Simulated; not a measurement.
# The vacancy V_N in AlN (P6_3mc) at charge +2

Wanted: the geometry of V_N at charge +2 in AlN (P6_3mc), and the states that it brings. We take a cell of 72 host atoms with 1 N taken out.

Program: an electronic-structure code. Level of theory: plane-wave PAW DFT, r2SCAN; relaxation and single points of a defect supercell at fixed charge in a uniform background. Results are calculated unless marked as measured.

## Step 1: Starting point

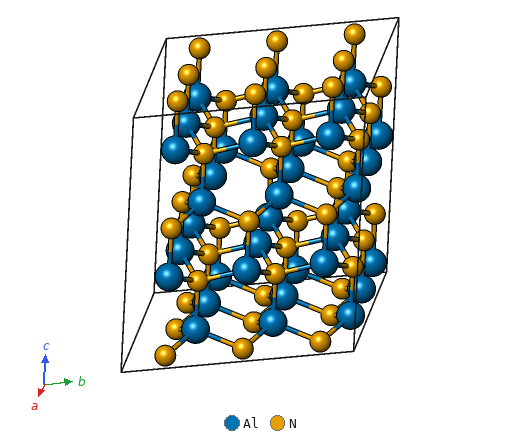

Start, viewed slightly off an axis; aluminium blue, nitrogen orange. Some periodic images of atoms are drawn too.

The cell holds 71 atoms: 36 Al and 35 N. Its edges and angles: a = 9.320 Å, b = 9.320 Å, c = 9.956 Å, α = 90.0°, β = 90.0°, γ = 120.0°. It derives from AlN (space group P6_3mc). Nearest the centre at fractional (0.556, 0.444, 0.440): Al26 at 1.89 Å, Al57 at 1.89 Å, Al34 at 1.89 Å, Al33 at 1.90 Å, N32 at 3.07 Å, N63 at 3.07 Å, N39 at 3.07 Å, N28 at 3.07 Å. The cell carries charge +2.

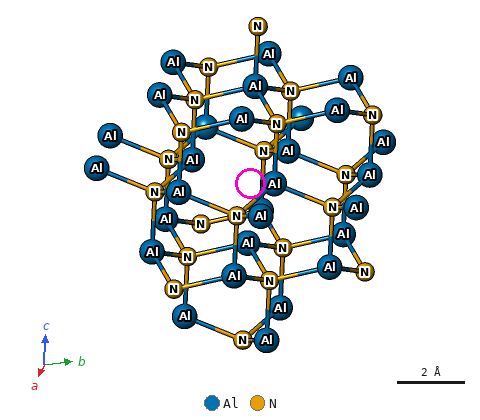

The atoms within 5 Å of the centre. A ring marks the centre wherever it is empty.

As a file:

```xyz
71
Lattice="9.3196 0.0000 0.0000 -4.6598 8.0710 0.0000 0.0000 0.0000 9.9565" Properties=species:S:1:pos:R:3 pbc="T T T"
Al    1.5533    0.8968    2.4852
Al    0.0000    1.7936    4.9743
N     1.5533    0.8968    4.3848
N     0.0000    1.7936    1.8957
Al    1.5533    0.8968    7.4634
Al    0.0000    1.7936    9.9525
N     1.5533    0.8968    9.3631
N     0.0000    1.7936    6.8739
Al    0.0000    3.5871    2.4852
Al   -1.5533    4.4839    4.9743
N     0.0000    3.5871    4.3848
N    -1.5533    4.4839    1.8957
Al    0.0000    3.5871    7.4634
Al   -1.5533    4.4839    9.9525
N     0.0000    3.5871    9.3631
N    -1.5533    4.4839    6.8739
Al   -1.5533    6.2774    2.4852
Al   -3.1065    7.1742    4.9743
N    -1.5533    6.2774    4.3848
N    -3.1065    7.1742    1.8957
Al   -1.5533    6.2774    7.4634
Al   -3.1065    7.1742    9.9525
N    -1.5533    6.2774    9.3631
N    -3.1065    7.1742    6.8739
Al    4.6598    0.8968    2.4852
Al    3.1065    1.7936    4.9743
N     4.6598    0.8968    4.3848
N     3.1065    1.7936    1.8957
Al    4.6598    0.8968    7.4634
Al    3.1065    1.7936    9.9525
N     4.6598    0.8968    9.3631
N     3.1065    1.7936    6.8739
Al    3.1065    3.5871    2.4852
Al    1.5533    4.4839    4.9743
N     1.5533    4.4839    1.8957
Al    3.1065    3.5871    7.4634
Al    1.5533    4.4839    9.9525
N     3.1065    3.5871    9.3631
N     1.5533    4.4839    6.8739
Al    1.5533    6.2774    2.4852
Al    0.0000    7.1742    4.9743
N     1.5533    6.2774    4.3848
N     0.0000    7.1742    1.8957
Al    1.5533    6.2774    7.4634
Al    0.0000    7.1742    9.9525
N     1.5533    6.2774    9.3631
N     0.0000    7.1742    6.8739
Al    7.7663    0.8968    2.4852
Al    6.2130    1.7936    4.9743
N     7.7663    0.8968    4.3848
N     6.2130    1.7936    1.8957
Al    7.7663    0.8968    7.4634
Al    6.2130    1.7936    9.9525
N     7.7663    0.8968    9.3631
N     6.2130    1.7936    6.8739
Al    6.2130    3.5871    2.4852
Al    4.6598    4.4839    4.9743
N     6.2130    3.5871    4.3848
N     4.6598    4.4839    1.8957
Al    6.2130    3.5871    7.4634
Al    4.6598    4.4839    9.9525
N     6.2130    3.5871    9.3631
N     4.6598    4.4839    6.8739
Al    4.6598    6.2774    2.4852
Al    3.1065    7.1742    4.9743
N     4.6598    6.2774    4.3848
N     3.1065    7.1742    1.8957
Al    4.6598    6.2774    7.4634
Al    3.1065    7.1742    9.9525
N     4.6598    6.2774    9.3631
N     3.1065    7.1742    6.8739
```

Known beforehand: the electronic dielectric constant, (4.49, 4.49, 4.72), and the static one, (8.15, 8.15, 9.65), computed on the host (DFPT, PBEsol, on the r2SCAN cell), and a cell off the functional's own equilibrium shifts the ionic part.

The cell's shortest repeat is 9.3 Å.

Spin is on, and the cell's moment is fixed at 1 μB.

## Step 2: Relaxation, r2SCAN

Random displacements of about 0.05 Å break the site symmetry at the start, so that the relaxation can reach a distorted minimum if there is one. Forces are taken at one point at (¼, ¼, ¼). The cell holds 2 electrons fewer than the neutral one, with a uniform background that keeps it neutral on the whole. The electron count is odd, so at least one spin is unpaired; this run locks the moment at 1 μB.

qp2_M1.relax/input.yaml

```yaml
crystal:
  lattice:
    - [9.31956554, 9.0e-08, 0.0]
    - [-4.65978284, 8.07098046, 0.0]
    - [0.0, 0.0, 9.95647772]
  atoms:
    - { symbol: Al, position: [0.22222222, 0.11111111, 0.24960167] }
    - { symbol: Al, position: [0.11111111, 0.22222222, 0.49960167] }
    - { symbol: "N", position: [0.22222222, 0.11111111, 0.44039833] }
    - { symbol: "N", position: [0.11111111, 0.22222222, 0.19039833] }
    - { symbol: Al, position: [0.22222222, 0.11111111, 0.74960167] }
    - { symbol: Al, position: [0.11111111, 0.22222222, 0.99960167] }
    - { symbol: "N", position: [0.22222222, 0.11111111, 0.94039833] }
    - { symbol: "N", position: [0.11111111, 0.22222222, 0.69039833] }
    - { symbol: Al, position: [0.22222222, 0.44444444, 0.24960167] }
    - { symbol: Al, position: [0.11111111, 0.55555556, 0.49960167] }
    - { symbol: "N", position: [0.22222222, 0.44444444, 0.44039833] }
    - { symbol: "N", position: [0.11111111, 0.55555556, 0.19039833] }
    - { symbol: Al, position: [0.22222222, 0.44444444, 0.74960167] }
    - { symbol: Al, position: [0.11111111, 0.55555556, 0.99960167] }
    - { symbol: "N", position: [0.22222222, 0.44444444, 0.94039833] }
    - { symbol: "N", position: [0.11111111, 0.55555556, 0.69039833] }
    - { symbol: Al, position: [0.22222222, 0.77777778, 0.24960167] }
    - { symbol: Al, position: [0.11111111, 0.88888889, 0.49960167] }
    - { symbol: "N", position: [0.22222222, 0.77777778, 0.44039833] }
    - { symbol: "N", position: [0.11111111, 0.88888889, 0.19039833] }
    - { symbol: Al, position: [0.22222222, 0.77777778, 0.74960167] }
    - { symbol: Al, position: [0.11111111, 0.88888889, 0.99960167] }
    - { symbol: "N", position: [0.22222222, 0.77777778, 0.94039833] }
    - { symbol: "N", position: [0.11111111, 0.88888889, 0.69039833] }
    - { symbol: Al, position: [0.55555556, 0.11111111, 0.24960167] }
    - { symbol: Al, position: [0.44444444, 0.22222222, 0.49960167] }
    - { symbol: "N", position: [0.55555556, 0.11111111, 0.44039833] }
    - { symbol: "N", position: [0.44444444, 0.22222222, 0.19039833] }
    - { symbol: Al, position: [0.55555556, 0.11111111, 0.74960167] }
    - { symbol: Al, position: [0.44444444, 0.22222222, 0.99960167] }
    - { symbol: "N", position: [0.55555556, 0.11111111, 0.94039833] }
    - { symbol: "N", position: [0.44444444, 0.22222222, 0.69039833] }
    - { symbol: Al, position: [0.55555556, 0.44444444, 0.24960167] }
    - { symbol: Al, position: [0.44444444, 0.55555556, 0.49960167] }
    - { symbol: "N", position: [0.44444444, 0.55555556, 0.19039833] }
    - { symbol: Al, position: [0.55555556, 0.44444444, 0.74960167] }
    - { symbol: Al, position: [0.44444444, 0.55555556, 0.99960167] }
    - { symbol: "N", position: [0.55555556, 0.44444444, 0.94039833] }
    - { symbol: "N", position: [0.44444444, 0.55555556, 0.69039833] }
    - { symbol: Al, position: [0.55555556, 0.77777778, 0.24960167] }
    - { symbol: Al, position: [0.44444444, 0.88888889, 0.49960167] }
    - { symbol: "N", position: [0.55555556, 0.77777778, 0.44039833] }
    - { symbol: "N", position: [0.44444444, 0.88888889, 0.19039833] }
    - { symbol: Al, position: [0.55555556, 0.77777778, 0.74960167] }
    - { symbol: Al, position: [0.44444444, 0.88888889, 0.99960167] }
    - { symbol: "N", position: [0.55555556, 0.77777778, 0.94039833] }
    - { symbol: "N", position: [0.44444444, 0.88888889, 0.69039833] }
    - { symbol: Al, position: [0.88888889, 0.11111111, 0.24960167] }
    - { symbol: Al, position: [0.77777778, 0.22222222, 0.49960167] }
    - { symbol: "N", position: [0.88888889, 0.11111111, 0.44039833] }
    - { symbol: "N", position: [0.77777778, 0.22222222, 0.19039833] }
    - { symbol: Al, position: [0.88888889, 0.11111111, 0.74960167] }
    - { symbol: Al, position: [0.77777778, 0.22222222, 0.99960167] }
    - { symbol: "N", position: [0.88888889, 0.11111111, 0.94039833] }
    - { symbol: "N", position: [0.77777778, 0.22222222, 0.69039833] }
    - { symbol: Al, position: [0.88888889, 0.44444444, 0.24960167] }
    - { symbol: Al, position: [0.77777778, 0.55555556, 0.49960167] }
    - { symbol: "N", position: [0.88888889, 0.44444444, 0.44039833] }
    - { symbol: "N", position: [0.77777778, 0.55555556, 0.19039833] }
    - { symbol: Al, position: [0.88888889, 0.44444444, 0.74960167] }
    - { symbol: Al, position: [0.77777778, 0.55555556, 0.99960167] }
    - { symbol: "N", position: [0.88888889, 0.44444444, 0.94039833] }
    - { symbol: "N", position: [0.77777778, 0.55555556, 0.69039833] }
    - { symbol: Al, position: [0.88888889, 0.77777778, 0.24960167] }
    - { symbol: Al, position: [0.77777778, 0.88888889, 0.49960167] }
    - { symbol: "N", position: [0.88888889, 0.77777778, 0.44039833] }
    - { symbol: "N", position: [0.77777778, 0.88888889, 0.19039833] }
    - { symbol: Al, position: [0.88888889, 0.77777778, 0.74960167] }
    - { symbol: Al, position: [0.77777778, 0.88888889, 0.99960167] }
    - { symbol: "N", position: [0.88888889, 0.77777778, 0.94039833] }
    - { symbol: "N", position: [0.77777778, 0.88888889, 0.69039833] }
  host:
    repeats: [3, 3, 2]
    atoms:
      - { symbol: Al, position: [0.66666667, 0.33333333, 0.49920333] }
      - { symbol: Al, position: [0.33333333, 0.66666667, 0.99920333] }
      - { symbol: "N", position: [0.66666667, 0.33333333, 0.88079667] }
      - { symbol: "N", position: [0.33333333, 0.66666667, 0.38079667] }
total_charge: 2
basis:
  ecutwfc: 500
  xc_grid: 2
hamiltonian:
  xc: r2scan
  pseudopotentials: { kind: paw, paw: { folder: soft_1 } }
kpoints:
  mp_grid: { grid: [1, 1, 1], shift: [0.25, 0.25, 0.25] }
magnetization:
  spin_polarized: true
  initial_magnetization: 1
  spin_locking: { lock_magnetization: hard }
scf:
  occupations: { method: fixed }
  max_iter: 60
output:
  forces: true
  charged_corrections:
    epsilon: [4.49, 4.49, 4.72]
    static_epsilon: [8.15, 8.15, 9.65]
    defect_position: [0.555556, 0.444444, 0.440398]
relax:
  f_tol: 0.02
  max_steps: 80
  random_displacement: { amplitude: 0.05, seed: 6719 }
checkpoint:
  write: "../qp2_M1.relax.run"
  compress: false
  write_wavefunctions: true
  write_every: 100000
```

On the command line:

```
$ dft run input.yaml --threads 4 --pin off --max-ram 7536MiB --backend cpu --events-out ev --progress --plain --runs-dir out
```

Numbers of over 12 decimals in the logs are rounded to 6 here.

The program printed:

```text
[... repeated set-up lines and file paths are left out, and long positions are rounded to six places ...]
Warning: This run holds its total moment fixed (magnetization.spin_locking.lock_magnetization: hard) and mixes its density by anderson or broyden (scf.mixing.algorithm, typed or taken by auto). [...]
Engine: dft, x86_64-unknown-linux-gnu
Pseudopotentials: kind: paw
Pseudopotential: Al, paw, valence charge 3, recommended cutoff 500 eV (meta_gga), soft_1/Al.paw
Pseudopotential: N, paw, valence charge 5, recommended cutoff 500 eV (meta_gga), soft_1/N.paw
Functional definition: r2SCAN
  parameter k0 = 0.174
  parameter k1 = 0.065
  parameter a1 = 4.9479
  exchange = r2scan_x(k0 = k0, k1 = k1, a1 = a1)
  correlation = r2scan_c
Crystal: 71 atoms, lattice volume = 748.907 Å³
Basis set: ecut = 500 eV, 18913 PW (Γ), exchange–correlation on 144×144×150 points (8 copies of the dense FFT grid, shifted against one another)
Bands: 212, of which v1, the nominal top of the filled ones, is band 141 counted from 1 (140 counted from 0)
Symmetry: 1 space group operations
k-points: 1
Non-local potential: Al, projectors of the file, l = 0: 2, l = 1: 2, l = 2: 1
Non-local potential: N, projectors of the file, l = 0: 2, l = 1: 2, l = 2: 1
PAW form: soft (Blöchl's): semilocal exchange-correlation on the pseudo side does not see the compensation charge
PAW frozen core: Al, regenerated for the run's functional (the file was generated under x = pbe(κ = 0.804, μ = 0.219515), c = pbe(β = 0.066725))
PAW frozen core: N, regenerated for the run's functional (the file was generated under x = pbe(κ = 0.804, μ = 0.219515), c = pbe(β = 0.066725))
PAW one-centre angular grid: Al, 302 points (default); XC on 160 Gauss nodes
PAW one-centre angular grid: N, 302 points (default); XC on 160 Gauss nodes
Initial density: superposition of atomic densities (chi_scale 0.1, normalization cell, long waves kept (reshape's long-wave potential 0.20 eV rms))
Starting moments: Σ|m| = 1 μB on 71 of 71 sites
Initial wavefunctions: pseudopotential atomic-orbital guess
Functional: x = r2scan, c = r2scan; τ floored in thin density (d = 2e-4 eV/Å³)
SCF iter   1: F=—  HF=-33093.885744 eV  |F-HF|=—  |Δ(HF+E_count)|=         —  Δρ=7.12e-2 (↑7.04e-2 ↓7.12e-2)  dr2=1.91e2  dr2_τ=5.06e0  dr2_m=6.26e-2  M=1.000 μB ∫|m|=1.011 μB  β_m=1.20  ethr=3.10e-3  ⟨swp⟩=4.0  Hψ=1326  notcnv=0  defer=136
preconditioner: auto → Resta (q_TF=auto, 2.317 Å⁻¹)  ε∞=3.3  [insulator: Δε(μ)=2.334 eV  Ē_g=15.147 eV  n_scr=144 (ndim 8)  ℏωp=22.7 eV  f_vac=0.000  ε∞_Penn≈3.3]
spin=Collinear: Resta preconditioning applied to the charge; magnetization (m = ρ↑ − ρ↓) channel mixes plain (no charge-response kernel on spin).
SCF iter   2: F=—  HF=-33054.903183 eV  |F-HF|=—  |Δ(HF+E_count)|=    3.90e1  Δρ=3.56e-2 (↑3.56e-2 ↓3.53e-2)  dr2=4.94e1  dr2_τ=4.31e-1  dr2_m=1.78e-3  M=1.000 μB ∫|m|=1.077 μB  β_m=1.20  ethr=3.10e-3  ⟨swp⟩=3.0  Hψ=735  notcnv=0  defer=137  κ⁻¹=1.0e0(r=1)
SCF iter   3: F=—  HF=-33049.324131 eV  |F-HF|=—  |Δ(HF+E_count)|=    5.58e0  Δρ=1.77e-2 (↑1.77e-2 ↓1.77e-2)  dr2=5.76e0  dr2_τ=6.15e-2  dr2_m=1.75e-3  M=1.000 μB ∫|m|=1.125 μB  β_m=1.20  ethr=3.10e-3  ⟨swp⟩=3.0  Hψ=660  notcnv=0  defer=136  κ⁻¹=5.8e-2(r=2)
SCF iter   4: F=—  HF=-33049.902435 eV  |F-HF|=—  |Δ(HF+E_count)|=   5.78e-1  Δρ=1.21e-2 (↑1.19e-2 ↓1.21e-2)  dr2=2.24e0  dr2_τ=3.12e-2  dr2_m=2.32e-3  M=1.000 μB ∫|m|=1.146 μB  β_m=1.20  ethr=2.05e-3  ⟨swp⟩=2.0  Hψ=446  notcnv=0  defer=137  κ⁻¹=5.5e-3(r=3)
SCF iter   5: F=—  HF=-33050.209690 eV  |F-HF|=—  |Δ(HF+E_count)|=   3.07e-1  Δρ=4.53e-3 (↑1.86e-3 ↓4.53e-3)  dr2=8.06e-1  dr2_τ=2.24e-3  dr2_m=2.00e-2  M=1.000 μB ∫|m|=1.252 μB  β_m=1.20  ethr=7.96e-4  ⟨swp⟩=2.5  Hψ=510  notcnv=0  defer=136  κ⁻¹=3.3e-4(r=4)
[...]
Magnetization: 1.0000 μB (141.0000 up, 140.0000 down)
Absolute magnetization: 1.1058 μB (∫|ρ↑−ρ↓|, with the PAW one-centre terms)
Spin contamination: 0.0037 ħ² per cell (⟨S²⟩ above its minimum at these occupations)
Per-site moments (μB) at R_I (Å): [(-9.245465698650926e-5, 0.772522), (9.38093038498145e-6, 0.776486), (0.029769, 0.757213), [... 68 left out ...]
Free energy (F): -33053.576663 eV
Harris-Foulkes:  -33053.576663 eV  (|F-HF|=2.04e-9)
Internal energy: -33053.576663 eV  (E = F + TS)
E sigma→0 (E₀):  -33053.576663 eV
Fermi energy:    7.335059 (↑ 7.335059, ↓ 6.571315) eV
--- Per-component energies (eV) ---
  E_band       = 370.580698
  E_kinetic    = 5518.926936
  E_local      = -7741.179991  (includes V_loc(G=0)·N_el)
  E_nonlocal   = 1532.976973
  E_hartree    = 2917.052526
  E_xc         = -3387.175368
  E_vxc        = -4132.074867  (∫ρ·V_xc dr)
  E_paw        = -21647.417558  (= ΣΔE_a)
  E_vpaw       = -862.482565  (= ΣTr[D̂ρ^β])
  E_aug_tail   = 0.000444  (compensation charges beyond the density's cutoff)
  E_vtau       = 220.308390  (kinetic-family band-sum trace: ∫τ·v_τ [+ j·A + Jᵃ·Aᵃ] dr)
  E_ewald      = -10243.561965
  E_core_change = -3.198660  (= ΣΔE_core)
  E_smearing   = -0.000000  (= −TS)
  E_closure    = 0.000000  (closes the sum)
  E_deformation_potential = 34.190265  (in the stress; not in F)
  Σ components = -33053.576663   (vs F -33053.576663, Δ=0.00e0)
--- Forces (eV/Å), atoms counted from 1 ---
  atom   1  Al     0.00069633     0.00205973     0.00002086
  atom   2  Al    -0.00035705    -0.00032554    -0.00083821
  [... 23 atoms left out ...]
  atom  26  Al     0.00038630    -0.00069090    -0.00036684
  [... 1 atom left out ...]
  atom  28  N     -0.00001757     0.00087456     0.00154932
  [... 3 atoms left out ...]
  atom  32  N     -0.00011697     0.00014846     0.00015094
  atom  33  Al    -0.00026796    -0.00043367    -0.00398262
  atom  34  Al    -0.00186879     0.00102031     0.00064679
  atom  35  N      0.00117794    -0.00049120     0.00075829
  [... 3 atoms left out ...]
  atom  39  N      0.00064827    -0.00084804    -0.00044484
  [... 17 atoms left out ...]
  atom  57  Al     0.00258149     0.00140494     0.00164664
  [... 1 atom left out ...]
  atom  59  N     -0.00071669    -0.00053504     0.00059237
  [... 3 atoms left out ...]
  atom  63  N     -0.00117633    -0.00061494    -0.00072064
  [... 8 atoms left out ...]
  max |Σ_I F_I| component: 4.91e-3 eV/Å
--- Charged-cell corrections in eV (Makov–Payne, q = +2.000 e, ε = [8.150, 8.150, 9.650]) ---
  F (periodic)     = -33053.576663  (uncorrected; the corrections below are reported, never added to it)
  E_corr1          = +1.051110  (monopole, q²α_M/2ε̄L, of the cell on which ε is isotropic)
  F Makov-Payne    = -33052.525553  (F + E_corr1; no measured alignment; for a localised charge, not one spread in a band: unchecked)
  no potential alignment in this run, which stands beside a crystal: run the host's input off dft write-host-input, and read the two finished runs by dft place-levels (neither reads a slab, a wire or a sheet, whose cell leaves a vacuum)
--- Band table (eV) ---
  k-point 0 ↑: bands = ["-8.8519", "-8.5784", "-8.5191", "-8.3985", [... 204 left out ...] "17.6215", "17.6550", "17.6711", "17.7310"]
  k-point 0 ↓: bands = ["-8.8350", "-8.5583", "-8.5055", "-8.3792", [... 204 left out ...] "17.6262", "17.6606", "17.6770", "17.7404"]
--- Relaxed structure (9 steps of the walk, 9 accepted, 0 SCFs on fresh bases) ---
  F+E_penalty+E_count = -33053.57666256 eV   max|allowed force component| = 4.057e-3 eV/Å
  atoms:
    - { symbol: Al, position: [0.220792, 0.110984, 0.248240] }
    - { symbol: Al, position: [0.109797, 0.221751, 0.500507] }
    [... 23 atoms left out ...]
    - { symbol: Al, position: [0.433479, 0.200549, 0.506633] }
    [... 1 atom left out ...]
    - { symbol: N, position: [0.443564, 0.220231, 0.189792] }
    [... 3 atoms left out ...]
    - { symbol: N, position: [0.445164, 0.223461, 0.691291] }
    - { symbol: Al, position: [0.555736, 0.444843, 0.209176] }
    - { symbol: Al, position: [0.433840, 0.566749, 0.506708] }
    - { symbol: N, position: [0.443617, 0.556904, 0.189590] }
    [... 3 atoms left out ...]
    - { symbol: N, position: [0.445250, 0.555350, 0.691453] }
    [... 17 atoms left out ...]
    - { symbol: Al, position: [0.799948, 0.567044, 0.506614] }
    [... 1 atom left out ...]
    - { symbol: N, position: [0.780341, 0.557023, 0.189798] }
    [... 3 atoms left out ...]
    - { symbol: N, position: [0.777111, 0.555377, 0.691307] }
    [... 8 atoms left out ...]
[key lines of the parts left out:]
SCF converged after 2 iterations
```

Wall time 6.3 min (4 threads of Intel Xeon Platinum 8259CL at 2.50GHz (Skylake/Cascade Lake), shared host); peak memory 2.7 GiB.

(Part 1 of 2 ends here.)

[Logs are printed without paths, hosts, clocks, repeated set-up lines and the standing remarks that a program may print on its own settings, such as how far it seeks lower states.]

[Hosts, paths, dates, database ids (printed as entryN), source tags and the programs' standing remarks are cut or masked in the printed files.]

[A defect's name tells the site on which it was built; relaxed atoms can leave that site.]

[For some hosts the program warned that the k-mesh of the response run may be too coarse for force constants and the static dielectric constant; such warnings are not shown here.]
